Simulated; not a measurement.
# SrBrF: normal modes

Aim: for SrBrF, get the zone-centre phonons.

Method: DFT PBE, scalar-relativistic, plane waves, PAW.

2 further runs of the same task are left out: 2 set aside as unsound or not needed.

## Step 1: The structure to begin with

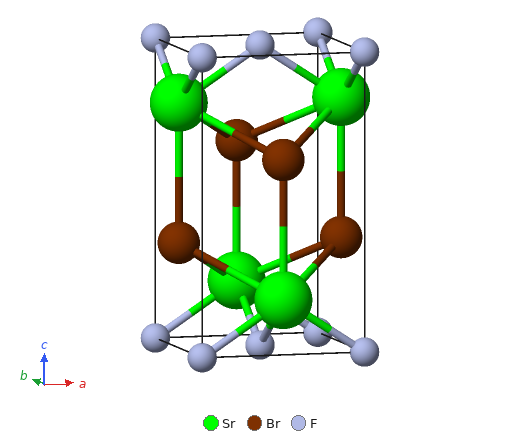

The starting structure, seen slightly off an axis (strontium green, bromine brown, fluorine light blue). Atoms on the faces are drawn again on the opposite ones.

Structure file:

```
Sr Br F
1.0
     4.23880    0.00000    0.00000
     0.00000    4.23880    0.00000
     0.00000    0.00000    7.57936
Sr Br F
2 2 2
Cartesian
  0.0000 2.1194 6.1948
  2.1194 0.0000 1.3846
  2.1194 0.0000 4.9245
  0.0000 2.1194 2.6549
  2.1194 2.1194 0.0000
  0.0000 0.0000 0.0000
```

It goes back to an entry of the Materials Project, which need not be the stable form.

This cell was relaxed beforehand with the same method: volume 22.70 Å³/atom, gap on the mesh 5.00 eV.

## Step 2: Zero of the scan

Input file input.yaml:

```yaml
crystal:
  lattice:
    - [4.2387976368, 0.0, 0.0]
    - [0.0, 4.2387976368, 0.0]
    - [0.0, 0.0, 7.5793627601]
  atoms:
    - { symbol: Sr, position: [0.0, 0.5, 0.8173192337] }
    - { symbol: Sr, position: [0.5, 0.0, 0.1826807663] }
    - { symbol: Br, position: [0.5, 0.0, 0.6497250097] }
    - { symbol: Br, position: [0.0, 0.5, 0.3502749903] }
    - { symbol: F, position: [0.5, 0.5, 0.0] }
    - { symbol: F, position: [0.0, 0.0, 0.0] }
basis:
  ecutwfc: 420
kpoints:
  mp_grid: { grid: [6, 6, 4] }
hamiltonian:
  xc: pbe
scf:
  occupations: { method: gaussian, width: 0.05 }
output:
  forces: true
  stress: true
  eigenvalues: true
```

Command:

```sh
$ dft run input.yaml --threads 2 --pin off --max-ram 5120MiB --backend cpu --events-out ev --progress --plain --runs-dir out
```

The log of the run:

```text
Warning: RAYON_NUM_THREADS=2 ignored (pool sized by the plan → 2); use --threads N
Engine: dft, aarch64-unknown-linux-gnu
Pseudopotentials: kind: paw
Pseudopotential: Sr, paw, valence charge 10, recommended cutoff 420 eV (normal), Sr.paw
Pseudopotential: Br, paw, valence charge 7, recommended cutoff 420 eV (normal), Br.paw
Pseudopotential: F, paw, valence charge 7, recommended cutoff 420 eV (normal), F.paw
Functional definition: PBE
  parameter kappa = 0.804
  parameter beta = 0.06672455060314922
  exchange = pbe_x(kappa = kappa, mu = beta*pi^2/3)
  correlation = pbe_c(beta = beta)
Crystal: 6 atoms, lattice volume = 136.181 Å³
Basis set: ecut = 420 eV, 2633 PW (Γ), exchange–correlation on 60×60×108 points (8 copies of the dense FFT grid, shifted against one another)
Bands: 30, of which v1, the nominal top of the filled ones, is band 24 counted from 1 (23 counted from 0)
Symmetry: 16 space group operations
Space group: P4/nmm (ITA 129), of the structure as read, at distance tolerance 5.1e-5 Å
k-points: 30 of 144
Non-local potential: Sr, projectors of the file, l = 0: 3, l = 1: 2, l = 2: 2
Non-local potential: Br, projectors of the file, l = 0: 2, l = 1: 2, l = 2: 2
Non-local potential: F, projectors of the file, l = 0: 2, l = 1: 2, l = 2: 1
PAW form: soft (Blöchl's): semilocal exchange-correlation on the pseudo side does not see the compensation charge
PAW one-centre angular grid: Sr, 110 points (default); XC on 64 Gauss nodes
PAW one-centre angular grid: Br, 110 points (default); XC on 64 Gauss nodes
PAW one-centre angular grid: F, 110 points (default); XC on 64 Gauss nodes
Initial density: superposition of atomic densities (neutral atoms: chi_scale 0, normalization atom), corrected by the library's trained network
Initial wavefunctions: pseudopotential atomic-orbital guess
Functional: x = pbe(κ = 0.804, μ = 0.2195149727645171), c = pbe(β = 0.06672455060314922)
SCF iter   1: F=—  HF=-14284.396155 eV  |F-HF|=—  |Δ(HF+E_count)|=         —  Δρ=6.12e-4  dr2=2.69e-4  ethr=1.77e-3  ⟨swp⟩=10.2  Hψ=5572  notcnv=0
preconditioner: auto → Resta (q_TF=auto, 2.293 Å⁻¹)  ε∞=3.1  [insulator: Δε(μ)=4.999 eV  Ē_g=13.807 eV  σ=0.050 eV  W_gap=1.00  n_scr=36 (ndim 8)  ℏωp=20.1 eV  f_vac=0.000  D(μ)=0.00/eV (n_scr^D=0)  ε∞_Penn≈3.1]
SCF iter   2: F=—  HF=-14284.397945 eV  |F-HF|=—  |Δ(HF+E_count)|=   1.79e-3  Δρ=5.04e-4  dr2=2.55e-4  ethr=5.60e-7  ⟨swp⟩=3.9  Hψ=2701  notcnv=0  defer=13
SCF iter   3: F=—  HF=-14284.398152 eV  |F-HF|=—  |Δ(HF+E_count)|=   2.06e-4  Δρ=2.49e-4  dr2=4.19e-5  ethr=5.31e-7  ⟨swp⟩=2.0  Hψ=1469  notcnv=0  defer=5
automatic band count: iteration 3 solves 29 bands in place of 30: the levels show a gap, and the empty bands left out lie too high to hold charge; the band table lists the bands solved (type scf.n_extra_bands for more)
SCF iter   4: F=—  HF=-14284.398083 eV  |F-HF|=—  |Δ(HF+E_count)|=   6.81e-5  Δρ=8.99e-5  dr2=7.56e-6  ethr=8.74e-8  ⟨swp⟩=2.0  Hψ=1508  notcnv=0  defer=5
SCF iter   5: F=—  HF=-14284.398098 eV  |F-HF|=—  |Δ(HF+E_count)|=   1.50e-5  Δρ=2.97e-5  dr2=7.58e-7  ethr=1.57e-8  ⟨swp⟩=2.3  Hψ=1333  notcnv=0  defer=5
SCF iter   6: F=-14284.398101 eV  HF=-14284.398100 eV  |F-HF|=6.34e-8  |Δ(HF+E_count)|=   2.11e-6  Δρ=7.39e-6  dr2=4.93e-8  ethr=2.08e-10  ⟨swp⟩=8.8  Hψ=5016  notcnv=0
SCF 1 converged in 6 iterations: F = -14284.398101 eV  dr2 = 4.93e-8
SCF converged after 6 iterations
Free energy (F): -14284.398101 eV
Harris-Foulkes:  -14284.398100 eV  (|F-HF|=6.34e-8)
Internal energy: -14284.398101 eV  (E = F + TS)
E sigma→0 (E₀):  -14284.398101 eV
Fermi energy:    7.046126 eV
--- Per-component energies (eV) ---
  E_band       = -271.502084
  E_kinetic    = 1172.069253
  E_local      = -3378.877856  (includes V_loc(G=0)·N_el)
  E_nonlocal   = 691.225123
  E_hartree    = 1110.256433
  E_xc         = -1038.470697
  E_vxc        = -739.888449  (∫ρ·V_xc dr)
  E_paw        = -10283.450642  (= ΣΔE_a)
  E_vpaw       = -236.543175  (= ΣTr[D̂ρ^β])
  E_aug_tail   = 0.004109  (compensation charges beyond the density's cutoff)
  E_ewald      = -2557.153825
  E_smearing   = -0.000000  (= −TS)
  E_closure    = 0.000000  (closes the sum)
  Σ components = -14284.398101   (vs F -14284.398101, Δ=0.00e0)
--- Forces (eV/Å), atoms counted from 1 ---
  atom   1  Sr     0.00000000     0.00000000    -0.00051677
  atom   2  Sr    -0.00000000     0.00000000     0.00051677
  atom   3  Br    -0.00000000     0.00000000     0.00300481
  atom   4  Br     0.00000000     0.00000000    -0.00300481
  atom   5  F     -0.00000000     0.00000000     0.00000000
  atom   6  F     -0.00000000     0.00000000    -0.00000000
  max |Σ_I F_I| component: 1.02e-20 eV/Å
--- Stress (GPa, compression-positive) ---
        0.002385       0.000000      -0.000000
        0.000000       0.002385       0.000000
       -0.000000       0.000000       0.031587
  P = ⅓ Tr σ = 0.0121 GPa (0.121 kbar)
--- Band table (eV; the first three rows and the last of 30) ---
  k-point 0: bands = ["-28.2288", "-28.1941", "-16.9815", "-16.6806", "-10.2526", "-10.2526", "-10.2041", "-10.1477", "-10.1477", "-10.1466", "-8.2100", "-7.8905", "1.1120", "1.1498", "1.1498", "1.4477", "2.0869", "2.0869", "3.0877", "3.7135", "3.7135", "4.4809", "4.5477", "4.5477", "9.5442", "9.8367", "10.5456", "11.3233", "11.6244"]
  k-point 1: bands = ["-28.2286", "-28.1942", "-16.9815", "-16.6806", "-10.2519", "-10.2519", "-10.2443", "-10.1485", "-10.1485", "-10.1058", "-8.2111", "-7.8865", "1.0745", "1.1498", "1.1498", "1.4469", "2.0788", "2.0788", "3.2227", "3.7412", "3.7412", "4.2551", "4.5301", "4.5301", "9.9838", "9.9963", "10.9273", "11.0416", "11.6662"]
  k-point 2: bands = ["-28.2285", "-28.1943", "-16.9815", "-16.6806", "-10.2684", "-10.2511", "-10.2511", "-10.1493", "-10.1493", "-10.0812", "-8.2122", "-7.8825", "1.0384", "1.1501", "1.1501", "1.4463", "2.0705", "2.0705", "3.4373", "3.7701", "3.7701", "3.9573", "4.5112", "4.5112", "10.3225", "10.6064", "10.6969", "11.3048", "11.6747"]
  k-point 29: bands = ["-28.1919", "-28.1919", "-16.9279", "-16.9279", "-10.2742", "-10.2742", "-10.2736", "-10.2736", "-10.0318", "-10.0318", "-7.9685", "-7.9685", "0.8879", "0.8879", "1.7296", "1.7296", "2.1248", "2.1248", "2.7451", "2.7451", "3.8779", "3.8779", "3.8975", "3.8975", "11.6576", "11.6576", "12.1717", "12.1717", "12.5490"]
```

Wall time 4 s (2 threads of Arm Neoverse V1, shared host); peak memory 0.41 GiB.

Reference values: F = -14284.3981 eV; pressure 0.01 GPa; largest force 0.003 eV/Å; gap on the mesh 5.00 eV.

## Step 3: Variant: ecutrho_ratio 6, scf.algorithm density_mixing

Edit input.yaml of step 2 so:

```diff
@@ -14,2 +14,3 @@
   ecutwfc: 420
+  ecutrho_ratio: 6
 kpoints:
@@ -20,5 +21,6 @@
   occupations: { method: gaussian, width: 0.05 }
+  algorithm: density_mixing
 output:
   forces: true
+  eigenvalues: true
   stress: true
-  eigenvalues: true
```

Command:

```sh
$ dft run input.yaml --threads 2 --pin off --max-ram 5120MiB --backend cpu --events-out ev --progress --plain --runs-dir out
```

The log of the run:

```text
Warning: RAYON_NUM_THREADS=2 ignored (pool sized by the plan → 2); use --threads N
Engine: dft, aarch64-unknown-linux-gnu
Pseudopotentials: kind: paw
Pseudopotential: Sr, paw, valence charge 10, recommended cutoff 420 eV (normal), Sr.paw
Pseudopotential: Br, paw, valence charge 7, recommended cutoff 420 eV (normal), Br.paw
Pseudopotential: F, paw, valence charge 7, recommended cutoff 420 eV (normal), F.paw
Functional definition: PBE
  parameter kappa = 0.804
  parameter beta = 0.06672455060314922
  exchange = pbe_x(kappa = kappa, mu = beta*pi^2/3)
  correlation = pbe_c(beta = beta)
Crystal: 6 atoms, lattice volume = 136.181 Å³
Basis set: ecut = 420 eV, 2633 PW (Γ), exchange–correlation on 72×72×128 points (8 copies of the dense FFT grid, shifted against one another)
Bands: 30, of which v1, the nominal top of the filled ones, is band 24 counted from 1 (23 counted from 0)
Symmetry: 16 space group operations
Space group: P4/nmm (ITA 129), of the structure as read, at distance tolerance 5.1e-5 Å
k-points: 30 of 144
Non-local potential: Sr, projectors of the file, l = 0: 3, l = 1: 2, l = 2: 2
Non-local potential: Br, projectors of the file, l = 0: 2, l = 1: 2, l = 2: 2
Non-local potential: F, projectors of the file, l = 0: 2, l = 1: 2, l = 2: 1
PAW form: soft (Blöchl's): semilocal exchange-correlation on the pseudo side does not see the compensation charge
PAW one-centre angular grid: Sr, 110 points (default); XC on 64 Gauss nodes
PAW one-centre angular grid: Br, 110 points (default); XC on 64 Gauss nodes
PAW one-centre angular grid: F, 110 points (default); XC on 64 Gauss nodes
Initial density: superposition of atomic densities (neutral atoms: chi_scale 0, normalization atom), corrected by the library's trained network
Initial wavefunctions: pseudopotential atomic-orbital guess
Functional: x = pbe(κ = 0.804, μ = 0.2195149727645171), c = pbe(β = 0.06672455060314922)
SCF iter   1: F=—  HF=-14284.396002 eV  |F-HF|=—  |Δ(HF+E_count)|=         —  Δρ=6.21e-4  dr2=2.69e-4  ethr=1.77e-3  ⟨swp⟩=10.2  Hψ=5576  notcnv=0
preconditioner: auto → Resta (q_TF=auto, 2.293 Å⁻¹)  ε∞=3.1  [insulator: Δε(μ)=4.999 eV  Ē_g=13.807 eV  σ=0.050 eV  W_gap=1.00  n_scr=36 (ndim 8)  ℏωp=20.1 eV  f_vac=0.000  D(μ)=0.00/eV (n_scr^D=0)  ε∞_Penn≈3.1]
SCF iter   2: F=—  HF=-14284.397771 eV  |F-HF|=—  |Δ(HF+E_count)|=   1.77e-3  Δρ=5.08e-4  dr2=2.56e-4  ethr=5.61e-7  ⟨swp⟩=3.9  Hψ=2687  notcnv=0  defer=13
SCF iter   3: F=—  HF=-14284.397968 eV  |F-HF|=—  |Δ(HF+E_count)|=   1.97e-4  Δρ=2.50e-4  dr2=4.18e-5  ethr=5.33e-7  ⟨swp⟩=2.0  Hψ=1463  notcnv=0  defer=5
automatic band count: iteration 3 solves 29 bands in place of 30: the levels show a gap, and the empty bands left out lie too high to hold charge; the band table lists the bands solved (type scf.n_extra_bands for more)
SCF iter   4: F=—  HF=-14284.398088 eV  |F-HF|=—  |Δ(HF+E_count)|=   1.20e-4  Δρ=9.04e-5  dr2=7.60e-6  ethr=8.71e-8  ⟨swp⟩=2.0  Hψ=1508  notcnv=0  defer=5
SCF iter   5: F=—  HF=-14284.398103 eV  |F-HF|=—  |Δ(HF+E_count)|=   1.51e-5  Δρ=2.81e-5  dr2=6.71e-7  ethr=1.58e-8  ⟨swp⟩=2.8  Hψ=1453  notcnv=0  defer=5
SCF iter   6: F=-14284.398105 eV  HF=-14284.398105 eV  |F-HF|=4.34e-8  |Δ(HF+E_count)|=   1.81e-6  Δρ=6.89e-6  dr2=4.51e-8  ethr=2.08e-10  ⟨swp⟩=8.8  Hψ=5004  notcnv=0
SCF 1 converged in 6 iterations: F = -14284.398105 eV  dr2 = 4.51e-8
SCF converged after 6 iterations
Free energy (F): -14284.398105 eV
Harris-Foulkes:  -14284.398105 eV  (|F-HF|=4.34e-8)
Internal energy: -14284.398105 eV  (E = F + TS)
E sigma→0 (E₀):  -14284.398105 eV
Fermi energy:    7.046119 eV
--- Per-component energies (eV) ---
  E_band       = -271.502201
  E_kinetic    = 1172.069358
  E_local      = -3378.874689  (includes V_loc(G=0)·N_el)
  E_nonlocal   = 691.225198
  E_hartree    = 1110.256463
  E_xc         = -1038.470755
  E_vxc        = -739.888495  (∫ρ·V_xc dr)
  E_paw        = -10283.450644  (= ΣΔE_a)
  E_vpaw       = -236.543178  (= ΣTr[D̂ρ^β])
  E_aug_tail   = 0.000789  (compensation charges beyond the density's cutoff)
  E_ewald      = -2557.153825
  E_smearing   = -0.000000  (= −TS)
  E_closure    = -0.000000  (closes the sum)
  Σ components = -14284.398105   (vs F -14284.398105, Δ=0.00e0)
--- Forces (eV/Å), atoms counted from 1 ---
  atom   1  Sr     0.00000000     0.00000000    -0.00052717
  atom   2  Sr    -0.00000000     0.00000000     0.00052717
  atom   3  Br    -0.00000000     0.00000000     0.00300743
  atom   4  Br     0.00000000     0.00000000    -0.00300743
  atom   5  F     -0.00000000     0.00000000     0.00000000
  atom   6  F      0.00000000     0.00000000    -0.00000000
  max |Σ_I F_I| component: 2.71e-20 eV/Å
--- Stress (GPa, compression-positive) ---
        0.002406       0.000000      -0.000000
        0.000000       0.002406       0.000000
       -0.000000       0.000000       0.031603
  P = ⅓ Tr σ = 0.0121 GPa (0.121 kbar)
--- Band table (eV; the first three rows and the last of 30) ---
  k-point 0: bands = ["-28.2287", "-28.1940", "-16.9815", "-16.6806", "-10.2526", "-10.2526", "-10.2041", "-10.1477", "-10.1477", "-10.1466", "-8.2100", "-7.8906", "1.1120", "1.1498", "1.1498", "1.4477", "2.0869", "2.0869", "3.0877", "3.7135", "3.7135", "4.4809", "4.5477", "4.5477", "9.5442", "9.8367", "10.5456", "11.3233", "11.6244"]
  k-point 1: bands = ["-28.2286", "-28.1942", "-16.9815", "-16.6806", "-10.2519", "-10.2519", "-10.2443", "-10.1485", "-10.1485", "-10.1058", "-8.2111", "-7.8865", "1.0745", "1.1498", "1.1498", "1.4469", "2.0788", "2.0788", "3.2227", "3.7412", "3.7412", "4.2551", "4.5301", "4.5301", "9.9838", "9.9963", "10.9273", "11.0416", "11.6662"]
  k-point 2: bands = ["-28.2285", "-28.1943", "-16.9815", "-16.6806", "-10.2684", "-10.2511", "-10.2511", "-10.1493", "-10.1493", "-10.0812", "-8.2123", "-7.8825", "1.0384", "1.1501", "1.1501", "1.4463", "2.0705", "2.0705", "3.4373", "3.7701", "3.7701", "3.9573", "4.5111", "4.5111", "10.3225", "10.6064", "10.6969", "11.3048", "11.6747"]
  k-point 29: bands = ["-28.1919", "-28.1919", "-16.9279", "-16.9279", "-10.2742", "-10.2742", "-10.2736", "-10.2736", "-10.0318", "-10.0318", "-7.9685", "-7.9685", "0.8879", "0.8879", "1.7296", "1.7296", "2.1248", "2.1248", "2.7451", "2.7451", "3.8779", "3.8779", "3.8975", "3.8975", "11.6576", "11.6576", "12.1717", "12.1717", "12.5490"]
```

Wall time 4.2 s (2 threads of Arm Neoverse V1, shared host); peak memory 0.44 GiB.

```
    run     ending  energy change  pressure (GPa)  gap (eV)  force (eV/Å)  cycles   time
 step 2  converged              0             0.0      5.00          0.00       6    4 s
variant  converged   0.0 meV/atom             0.0      5.00          0.00       6  4.2 s
```

Changing the numerical grids and solver hardly moves the energy: 0.0 meV/atom.

## Step 4: Zone-centre phonons by finite displacements

Edit input.yaml of step 2 so:

```diff
@@ -21,4 +21,8 @@
 output:
-  forces: true
-  stress: true
   eigenvalues: true
+phonons:
+  method: fd
+  supercell: [1, 1, 1]
+  amplitude: 0.02
+  eigenvectors: true
+  dielectric: false
```

Command:

```sh
$ dft run input.yaml --threads 2 --pin off --max-ram 5120MiB --backend cpu --events-out ev --progress --plain --runs-dir out
```

The log of the run (excerpt; [...] marks lines left out):

```text
Warning: RAYON_NUM_THREADS=2 ignored (pool sized by the plan → 2); use --threads N
[...]
Pseudopotentials: kind: paw
Pseudopotential: Sr, paw, valence charge 10, recommended cutoff 420 eV (normal), Sr.paw
Pseudopotential: Br, paw, valence charge 7, recommended cutoff 420 eV (normal), Br.paw
Pseudopotential: F, paw, valence charge 7, recommended cutoff 420 eV (normal), F.paw
Functional definition: PBE
[...]
Crystal: 6 atoms, lattice volume = 136.181 Å³
Basis set: ecut = 420 eV, 2633 PW (Γ), exchange–correlation on 60×60×108 points (8 copies of the dense FFT grid, shifted against one another)
Bands: 30, of which v1, the nominal top of the filled ones, is band 24 counted from 1 (23 counted from 0)
Symmetry: 16 space group operations
k-points: 30 of 144
[...]
SCF iter   1: F=—  HF=-14284.396155 eV  |F-HF|=—  |Δ(HF+E_count)|=         —  Δρ=6.12e-4  dr2=2.69e-4  ethr=1.77e-3  ⟨swp⟩=10.2  Hψ=5572  notcnv=0
[...]
  atom   4  Br     0.00000000     0.00000000    -0.00301255
  atom   5  F      0.00000000     0.00000000     0.00000000
  atom   6  F      0.00000000     0.00000000    -0.00000000
[...]
--- Band table (eV; the first three rows and the last of 30) ---
[...]
--- Phonons: 5 displaced members + reference (amplitude 0.02 Å, Σ member SCF iterations 35) ---
  symmetry images taken by strict's conditions (phonons.symmetry_images: auto; settled by no image being taken that strict refuses)
  ASR residual: 2.289e-4 → 0.000e0 eV/Å²; symmetrization residual: 1.144e-4 eV/Å²
  largest component of a force at the reference: 3.0e-3 eV/Å
  ASR residual per site (eV/Å²): 2.29e-4 2.29e-4 6.60e-5 6.60e-5 1.94e-4 1.94e-4
  Γ frequencies (cm⁻¹): 0.00 0.00 0.00 83.49 83.49 85.67 92.54 92.54 97.89 114.76 114.76 154.78 196.22 196.22 214.25 262.33 262.33 276.83
  density of states and harmonic sums: on the 15×15×8 q-mesh, interpolated from the force constants of a 1×1×1 supercell (no non-analytic term)
  largest difference from the sums on the solved wave vectors: F 5.98e-1 eV, S 8.48e-4 and C_V 2.50e-4 eV/K
[...]
```

Wall time 53 s (2 threads of Arm Neoverse V1, shared host); peak memory 0.54 GiB.

Wavenumbers in cm⁻¹, from the file of eigenvectors (i: imaginary; no LO–TO term): 1: 0, 2: 0, 3: 0, 4: 83, 5: 83, 6: 86, 7: 93, 8: 93, 9: 98, 10: 115, 11: 115, 12: 155, 13: 196, 14: 196, 15: 214, 16: 262, 17: 262, 18: 277. Three modes near zero are the rigid translations.

## Step 5: Outcome

| quantity | value |
| --- | --- |
| modes | 18 from 0 to 277 cm⁻¹ |
| step 3, run with ecutrho_ratio 6, scf.algorithm density_mixing (against step 2) | 0.0 meV/atom |

The cell is stable against its own zone-centre modes, which says nothing of other wave vectors.
